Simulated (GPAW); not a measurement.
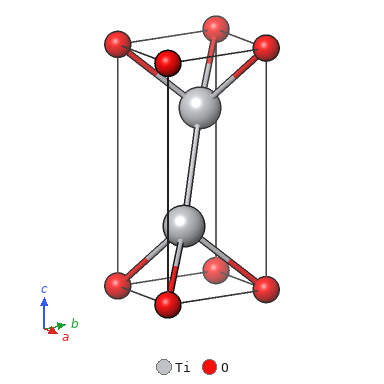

System: Ti₂O, space group P-3m1 (No. 164). The picture shows the conventional cell.

Starting cell:
```xyz
3
Lattice="2.9194 0.0000 0.0000 -1.4597 2.5283 0.0000 0.0000 0.0000 4.7130" Properties=species:S:1:pos:R:3 pbc="T T T"
Ti    0.0000    1.6855    3.3993
Ti    1.4597    0.8428    1.3137
O     0.0000    0.0000    0.0000
```

Calculation (GPAW 26.7.0): PAW DFT in plane waves, on a grid or in atomic orbitals, no spin polarisation; energies at scaled volumes of the given cell, shape and fractions fixed, counted from the fit's minimum, third-order Birch-Murnaghan fit. Level: r2SCAN.

k mesh 8×8×5; occupations Fermi–Dirac; smearing width 0.05 eV; potentials GPAW PAW data sets (gpaw data 1.2.1); wave cutoff 800 eV; program settings basis pw.

Predict the energy and pressure against volume. The volume takes the values 10.90, 11.13, 11.36, 11.60, 11.83, 12.06, 12.29 Å³/atom.

A third-order Birch–Murnaghan fit gives V0 = 12.17 Å³/atom, B0 = 197 GPa and B′ = 4.2. The energy is 98.06 meV/atom at volume 10.90 Å³/atom and 0.78 meV/atom at 12.29 Å³/atom; the lowest computed point is at volume 12.06 Å³/atom (0.57 meV/atom), and no other minimum shows. The pressure falls from 26.78 GPa at volume 10.90 Å³/atom to −2.46 GPa at 12.29 Å³/atom, and changes sign near 12.14 Å³/atom.

| volume (Å³/atom) | energy (meV/atom) | pressure (GPa) |
| --- | --- | --- |
| 10.90 | 98.06 | 26.78 |
| 11.13 | 63.11 | 20.60 |
| 11.36 | 36.66 | 15.02 |
| 11.60 | 17.89 | 9.98 |
| 11.83 | 6.11 | 5.41 |
| 12.06 | 0.57 | 1.28 |
| 12.29 | 0.78 | −2.46 |

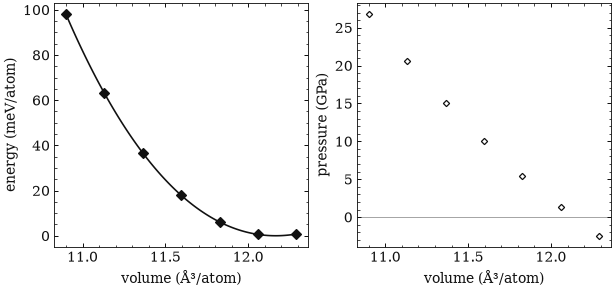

Keep in mind: the fit and the printed pressures don't fully agree, or the minimum lies near the end of the range; shape and atomic fractions are frozen while scaling, which makes layered, chain and framework solids too stiff.

Run time: the r2SCAN equation of state behind this (3 atoms in its input) needed 2.3 min of wall time on 4 MPI ranks of Arm Neoverse V2. The host was shared with other jobs, which can slow a run.
